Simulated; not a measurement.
# Hf_Al in AlP: formation energy and charge states

Hf on an Al site (Hf_Al) in AlP (F4̄3m), in a supercell of 54 atoms, by r²SCAN. Formation energies are given with chemical potentials of the pure elements. For Al that is the Al-rich limit. Other conditions shift all charge states alike, by an amount that depends on the compounds of Hf too. Each straight piece belongs to one charge state, whose charge is the slope; dots mark the transition levels.

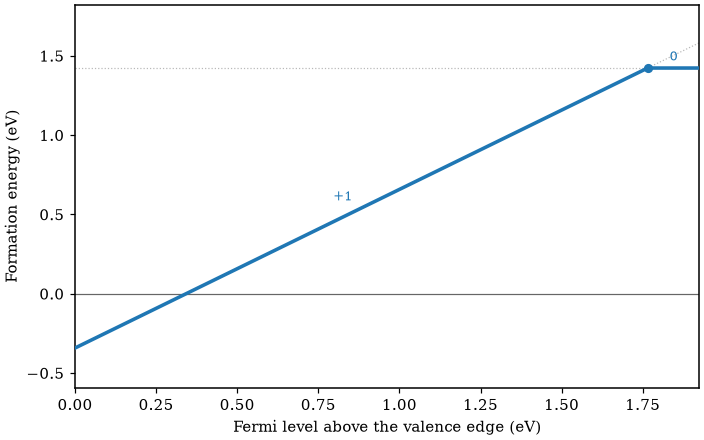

From the valence edge to the conduction edge the lowest charge state goes +1 → 0. The transition level is ε(+1/0) = 1.77 eV above the valence edge. ε(+1/0) lies so close to a band edge that a cell of 54 atoms can't tell it from a shallow level. The formation energy is negative below about 0.3 eV; the crystal would take up the defect until the Fermi level leaves that range.

Charge states from +1 to −1 were run. In charge state −1 carriers would sit in a band of the host, so it is left out. Charged states carry corrections for the periodic images and the potential's zero, of up to 0.45 eV. The gap is 1.92 eV in r²SCAN, as a rule still less than the measured one. Hf is taken from the pure element. If one of its compounds is more stable under these conditions, the defect costs more, by the same amount in every charge state.

Values given without a source come from calculations.

Measured cost of this study's runs, whether or not they are used above, all on 4 threads of Arm Neoverse V2, shared host:

| run | level | formula | atoms | charge | k-mesh | cutoff | runs | wall time |
| --- | --- | --- | --- | --- | --- | --- | --- | --- |
| relaxation of atoms | r2SCAN | HfAl26P27 | 54 | -1 | 2×2×2 | 500 eV | 1 | 5 min |
| relaxation of atoms | r2SCAN, spin-polarised | HfAl26P27 | 54 | 0 | 2×2×2 | 500 eV | 1 | 11 min |
| relaxation of atoms | r2SCAN | HfAl26P27 | 54 | +1 | 2×2×2 | 500 eV | 1 | 4.3 min |
| relaxation of atoms | r2SCAN, spin-polarised | HfAl26P27 | 54 | -1 | 2×2×2 | 500 eV | 1 | 9.8 min |
| relaxation of atoms | r2SCAN | AlP | 2 | 0 | 6×6×6 | 500 eV | 1 | 1.5 s |
| SCF, from a saved state | r2SCAN | HfAl26P27 | 54 | -1 | 2×2×2 | 500 eV | 1 | 52 s |
| SCF, from a saved state | r2SCAN, spin-polarised | HfAl26P27 | 54 | 0 | 2×2×2 | 500 eV | 3 | 3.5 to 14 min each |
| SCF and fields at the nuclei, from a saved state | r2SCAN, spin-polarised | HfAl26P27 | 54 | 0 | 2×2×2 | 500 eV | 1 | 1.9 min |
| SCF, from a saved state | r2SCAN | HfAl26P27 | 54 | +1 | 2×2×2 | 500 eV | 1 | 51 s |
| SCF and fields at the nuclei, from a saved state | r2SCAN, spin-polarised | HfAl26P27 | 54 | -1 | 2×2×2 | 500 eV | 1 | 91 s |
| SCF and bands | r2SCAN | AlP | 2 | 0 | 6×6×6 | 500 eV | 1 | 2.4 s |
| place-levels (post-processing) | r2SCAN | HfAl26P27 | 54 | 0 | – | – | 1 | 0.37 s |

Each time is that of one step. Some steps read the files of earlier runs, which need not all be listed here.
